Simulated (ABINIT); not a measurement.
Run report: ScF3, positron calculation (part 1 of 2)

- system: ScF3 (4 atoms in the cell)
- method: Kohn-Sham DFT of a periodic cell, PBE, JTH PAW PBE v2.0, no spin polarisation (ABINIT 10.8.3)

The structure derives from an entry of the Crystallography Open Database.

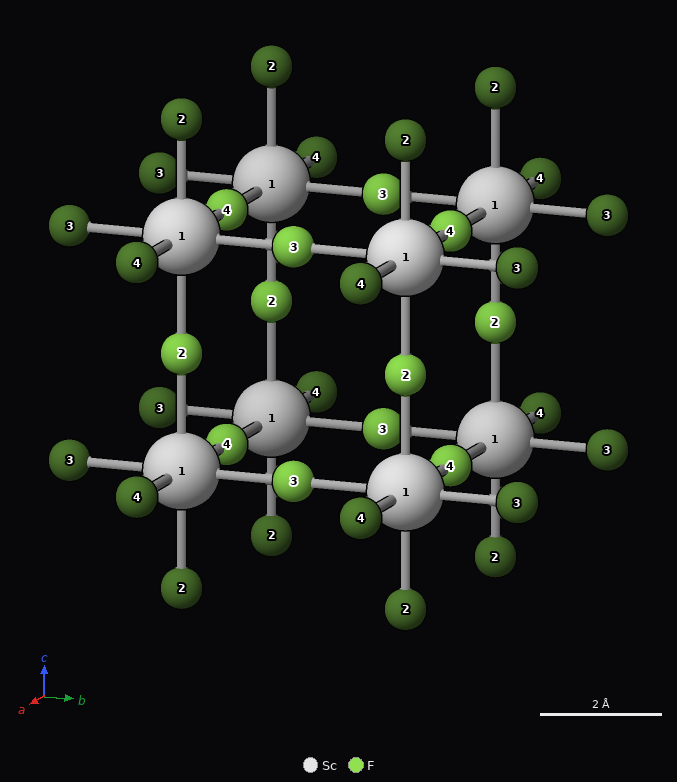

The structure (ball-and-stick view of the cell of the calculation, seen slightly off an axis; neighbours outside the cell are drawn fainter; atoms are numbered from 1 in the order of the input). Near neighbours in the crystal (not all of them lie inside the picture): Sc has 6 F at 2.01 Å; F has 2 Sc at 2.01 Å.

**Input**
```
# Datasets
ndtset 2

# Pseudopotentials
pp_dirpath "./"
pseudos "Sc.GGA_PBE-JTH.xml, F.GGA_PBE-JTH.xml"

# Structure
acell 4.01245 4.01245 4.01245 Angstrom
rprim
     1.0000000000     0.0000000000     0.0000000000
     0.0000000000     1.0000000000     0.0000000000
     0.0000000000     0.0000000000     1.0000000000
ntypat 2
znucl 21 9
natom 4
typat 1 2 2 2
xred
            0.0            0.0            0.0
            0.0            0.0            1/2
            0.0            1/2            0.0
            1/2            0.0            0.0

# Plane-wave basis
ecut 18.0
pawecutdg 36.0

# Exchange and correlation
ixc 11

# SCF cycle
nstep 80

# Output
iomode 3
prteig 0
prtebands 0
prtwf 0

# Dataset 1: electrons
kptopt1 1
ngkpt1 5 5 5
nshiftk1 1
shiftk1 0.0 0.0 0.0
nband1 20
occopt1 3
tsmear1 0.05 eV
tolvrs1 1.0e-10
prtden1 1

# Dataset 2: positron in the electrons' density
positron2 1
ixcpositron2 11
getden2 1
kptopt2 0
nkpt2 1
kpt2 0.0 0.0 0.0
nband2 1
occopt2 2
occ2 1.0
posocc2 1.0
toldfe2 1.0e-9
optforces2 0
optstress2 0
prtden2 0
```

Command:
```bash
abinit run.abi > log 2>&1
```

**Output**
```
.Version 10.8.3 of ABINIT
 DATASET    1 : space group Pm -3 m (#221); Bravais cP (primitive cubic)
================================================================================
 Values of the parameters that define the memory need for DATASET  1.
     intxc =       0    ionmov =       0      iscf =      17    lmnmax =      18
     lnmax =       6     mgfft =      30  mpssoang =       3    mqgrid =    3001
     natom =       4  nloc_mem =       2    nspden =       1   nspinor =       1
    nsppol =       1      nsym =      48    n1xccc =       1    ntypat =       2
    occopt =       3   xclevel =       2
       mpw =        1599          nfft =       27000          nkpt =          10
 PAW method is used; the additional fine FFT grid is defined by:
   mgfftf=        45    nfftf =     91125
================================================================================
================================================================================

 DATASET    2 : space group Pm -3 m (#221); Bravais cP (primitive cubic)
================================================================================
 Values of the parameters that define the memory need for DATASET  2.
     intxc =       0    ionmov =       0      iscf =      17    lmnmax =      18
     lnmax =       6     mgfft =      30  mpssoang =       3    mqgrid =    3001
     natom =       4  nloc_mem =       2    nspden =       1   nspinor =       1
    nsppol =       1      nsym =      48    n1xccc =       1    ntypat =       2
    occopt =       2   xclevel =       2
       mpw =         788          nfft =       27000          nkpt =           1
 PAW method is used; the additional fine FFT grid is defined by:
   mgfftf=        45    nfftf =     91125
================================================================================
================================================================================

--------------------------------------------------------------------------------
------------- Echo of variables that govern the present computation ------------
--------------------------------------------------------------------------------
 -outvars: echo values of preprocessed input variables --------
            acell      7.5824315939E+00  7.5824315939E+00  7.5824315939E+00 Bohr
              amu      4.49559100E+01  1.89984032E+01
             ecut      1.80000000E+01 Hartree
           getden1          0
           getden2          1
              ixc          11
      ixcpositron1          1
      ixcpositron2         11
           jdtset        1    2
           kptopt1          1
           kptopt2          0
         kptrlatt        5    0    0      0    5    0      0    0    5
          kptrlen1     3.79121580E+01
          kptrlen2     3.00000000E+01
            natom           4
            nband1         20
            nband2          1
           ndtset           2
            ngfft          30      30      30
          ngfftdg          45      45      45
             nkpt1         10
             nkpt2          1
            nstep          80
             nsym          48
           ntypat           2
           occopt1          3
           occopt2          2
        optforces1          2
        optforces2          0
        optstress1          1
        optstress2          0
        pawecutdg      3.60000000E+01 Hartree
         positron1          0
         positron2          1
           prtden1          1
           prtden2          0
        prtebands           0
           prteig           0
            prtwf           0
           shiftk1     0.00000000E+00  0.00000000E+00  0.00000000E+00
           shiftk2     5.00000000E-01  5.00000000E-01  5.00000000E-01
          spgroup         221
           toldfe1     0.00000000E+00 Hartree
           toldfe2     1.00000000E-09 Hartree
           tolvrs1     1.00000000E-10
           tolvrs2     0.00000000E+00
           tsmear1     1.83746611E-03 Hartree
           tsmear2     1.00000000E-02 Hartree
            typat      1  2  2  2
           useylm           1
           xangst      0.0000000000E+00  0.0000000000E+00  0.0000000000E+00
                       0.0000000000E+00  0.0000000000E+00  2.0062250000E+00
                       0.0000000000E+00  2.0062250000E+00  0.0000000000E+00
                       2.0062250000E+00  0.0000000000E+00  0.0000000000E+00
            xcart      0.0000000000E+00  0.0000000000E+00  0.0000000000E+00
                       0.0000000000E+00  0.0000000000E+00  3.7912157969E+00
                       0.0000000000E+00  3.7912157969E+00  0.0000000000E+00
                       3.7912157969E+00  0.0000000000E+00  0.0000000000E+00
             xred      0.0000000000E+00  0.0000000000E+00  0.0000000000E+00
                       0.0000000000E+00  0.0000000000E+00  5.0000000000E-01
                       0.0000000000E+00  5.0000000000E-01  0.0000000000E+00
                       5.0000000000E-01  0.0000000000E+00  0.0000000000E+00
            znucl       21.00000    9.00000

================================================================================

 chkinp: Checking input parameters for consistency, jdtset=   1.

 chkinp: Checking input parameters for consistency, jdtset=   2.

================================================================================
== DATASET  1 ==================================================================

--- !DatasetInfo
iteration_state: {dtset: 1, }
dimensions: {natom: 4, nkpt: 10, mband: 20, nsppol: 1, nspinor: 1, nspden: 1, mpw: 1599, }
cutoff_energies: {ecut:  18.0, pawecutdg:  36.0, }
electrons: {nelect:   3.20000000E+01, charge:   0.00000000E+00, occopt:   3.00000000E+00, tsmear:   1.83746611E-03, }
meta: {optdriver: 0, ionmov: 0, optcell: 0, iscf: 17, paral_kgb: 0, }
...

 Exchange-correlation functional for the present dataset will be:
  GGA: Perdew-Burke-Ernzerhof functional - ixc=11
  J.P.Perdew, K.Burke, M.Ernzerhof, PRL 77, 3865 (1996)

 Real(R)+Recip(G) space primitive vectors, cartesian coordinates (Bohr,Bohr^-1):
 R(1)=  7.5824316  0.0000000  0.0000000  G(1)=  0.1318838  0.0000000  0.0000000
 R(2)=  0.0000000  7.5824316  0.0000000  G(2)=  0.0000000  0.1318838  0.0000000
 R(3)=  0.0000000  0.0000000  7.5824316  G(3)=  0.0000000  0.0000000  0.1318838
 Unit cell volume ucvol=  4.3593878E+02 bohr^3
 Angles (23,13,12)=  9.00000000E+01  9.00000000E+01  9.00000000E+01 degrees

 Coarse grid specifications (used for wave-functions):

 getcut: wavevector=  0.0000  0.0000  0.0000  ngfft=  30  30  30
         ecut(hartree)=     18.000   => boxcut(ratio)=   2.07163

 Fine grid specifications (used for densities):

 getcut: wavevector=  0.0000  0.0000  0.0000  ngfft=  45  45  45
         ecut(hartree)=     36.000   => boxcut(ratio)=   2.14846

--- Pseudopotential description ------------------------------------------------
- pspini: atom type   1  psp file is ./Sc.GGA_PBE-JTH.xml
 Pseudopotential format is: paw10
 basis_size (lnmax)=  6 (lmn_size= 18), orbitals=   0   0   1   1   2   2
 Spheres core radius: rc_sph= 2.41050872
 Shapefunction is BESSEL type: shapef(r,l)=aa(1,l)*jl(q(1,l)*r)+aa(2,l)*jl(q(2,l)*r)
 Radius for shape functions =  2.10063212
 Compensation charge density is not taken into account in XC energy/potential

- pspini: atom type   2  psp file is ./F.GGA_PBE-JTH.xml
 Pseudopotential format is: paw10
 basis_size (lnmax)=  4 (lmn_size=  8), orbitals=   0   0   1   1
 Spheres core radius: rc_sph= 1.40288605
 Shapefunction is SIN type: shapef(r)=[sin(pi*r/rshp)/(pi*r/rshp)]**2
 Radius for shape functions =  1.20455331
 Compensation charge density is not taken into account in XC energy/potential

   1.05059005E+03                                ecore*ucvol(ha*bohr**3)
--------------------------------------------------------------------------------

================================================================================

--- !BeginCycle
iteration_state: {dtset: 1, }
solver: {iscf: 17, nstep: 80, nline: 4, wfoptalg: 10, }
tolerances: {tolvrs: 1.00E-10, }
...

     iter   Etot(hartree)      deltaE(h)  residm     nres2
 ETOT  1  -119.22281236640    -1.192E+02 9.761E-01 1.037E+01
 ETOT  2  -120.76900855638    -1.546E+00 1.421E-01 8.343E+01
 ETOT  3  -120.61571741176     1.533E-01 2.986E-01 3.539E+01
 ETOT  4  -120.54082451863     7.489E-02 6.571E-02 9.322E+00
 ETOT  5  -120.52261447700     1.821E-02 4.480E-02 6.722E-01
 ETOT  6  -120.52287689808    -2.624E-04 1.255E-02 3.463E-01
 ETOT  7  -120.52310768406    -2.308E-04 1.001E-03 3.182E-02
 ETOT  8  -120.52360245579    -4.948E-04 7.604E-04 9.720E-02
 ETOT  9  -120.52334836373     2.541E-04 1.871E-03 1.872E-02
 ETOT 10  -120.52336027776    -1.191E-05 3.189E-04 6.272E-03
 ETOT 11  -120.52335304070     7.237E-06 4.112E-04 5.338E-04
 ETOT 12  -120.52335374799    -7.073E-07 1.086E-04 7.950E-05
 ETOT 13  -120.52335363092     1.171E-07 2.919E-04 1.250E-05
 ETOT 14  -120.52335359055     4.038E-08 1.088E-04 1.689E-06
 ETOT 15  -120.52335359111    -5.613E-10 1.355E-03 3.617E-07
 ETOT 16  -120.52335359132    -2.116E-10 3.520E-04 1.878E-07
 ETOT 17  -120.52335359167    -3.484E-10 3.297E-03 8.420E-08
 ETOT 18  -120.52335359235    -6.858E-10 4.866E-04 1.017E-08
 ETOT 19  -120.52335359285    -5.007E-10 3.137E-03 6.551E-10
 ETOT 20  -120.52335359278     7.569E-11 3.264E-04 1.321E-10
 ETOT 21  -120.52335359290    -1.267E-10 1.721E-03 8.741E-11

 At SCF step   21       nres2   =  8.74E-11 < tolvrs=  1.00E-10 =>converged.

 Cartesian components of stress tensor (hartree/bohr^3)
  sigma(1 1)= -1.72858060E-05  sigma(3 2)=  0.00000000E+00
  sigma(2 2)= -1.72858060E-05  sigma(3 1)=  0.00000000E+00
  sigma(3 3)= -1.72858060E-05  sigma(2 1)=  0.00000000E+00

--- !ResultsGS
iteration_state: {dtset: 1, }
comment   : Summary of ground state results
lattice_vectors:
- [  7.5824316,   0.0000000,   0.0000000, ]
- [  0.0000000,   7.5824316,   0.0000000, ]
- [  0.0000000,   0.0000000,   7.5824316, ]
lattice_lengths: [   7.58243,    7.58243,    7.58243, ]
lattice_angles: [ 90.000,  90.000,  90.000, ] # degrees, (23, 13, 12)
lattice_volume:   4.3593878E+02
convergence: {deltae: -1.267E-10, res2:  8.741E-11, residm:  1.721E-03, diffor: null, }
etotal    :  -1.20523354E+02
entropy   :   0.00000000E+00
fermie    :   8.30588414E-02
cartesian_stress_tensor: # hartree/bohr^3
- [ -1.72858060E-05,   0.00000000E+00,   0.00000000E+00, ]
- [  0.00000000E+00,  -1.72858060E-05,   0.00000000E+00, ]
- [  0.00000000E+00,   0.00000000E+00,  -1.72858060E-05, ]
pressure_GPa:   5.0857E-01
xred      :
- [  0.0000E+00,   0.0000E+00,   0.0000E+00, Sc]
- [  0.0000E+00,   0.0000E+00,   5.0000E-01,  F]
- [  0.0000E+00,   5.0000E-01,   0.0000E+00,  F]
- [  5.0000E-01,   0.0000E+00,   0.0000E+00,  F]
cartesian_forces: # hartree/bohr
- [ -0.00000000E+00,  -0.00000000E+00,  -0.00000000E+00, ]
- [ -0.00000000E+00,  -0.00000000E+00,  -0.00000000E+00, ]
- [ -0.00000000E+00,  -0.00000000E+00,  -0.00000000E+00, ]
- [ -0.00000000E+00,  -0.00000000E+00,  -0.00000000E+00, ]
force_length_stats: {min:   0.00000000E+00, max:   0.00000000E+00, mean:   0.00000000E+00, }
...

 Integrated electronic density in atomic spheres:
 ------------------------------------------------
 Atom  Sphere_radius  Integrated_density
    1        2.41051          9.31971507
    2        1.40289          5.69994818
    3        1.40289          5.69994818
    4        1.40289          5.69994818

================================================================================

 ----iterations are completed or convergence reached----

 Mean square residual over all n,k,spin=   86.154E-07; max=  17.215E-04
 reduced coordinates (array xred) for    4 atoms
       0.000000000000      0.000000000000      0.000000000000
       0.000000000000      0.000000000000      0.500000000000
       0.000000000000      0.500000000000      0.000000000000
       0.500000000000      0.000000000000      0.000000000000
 rms dE/dt=  0.0000E+00; max dE/dt=  0.0000E+00; dE/dt below (all hartree)
    1       0.000000000000      0.000000000000      0.000000000000
    2       0.000000000000      0.000000000000      0.000000000000
    3       0.000000000000      0.000000000000      0.000000000000
    4       0.000000000000      0.000000000000      0.000000000000
```
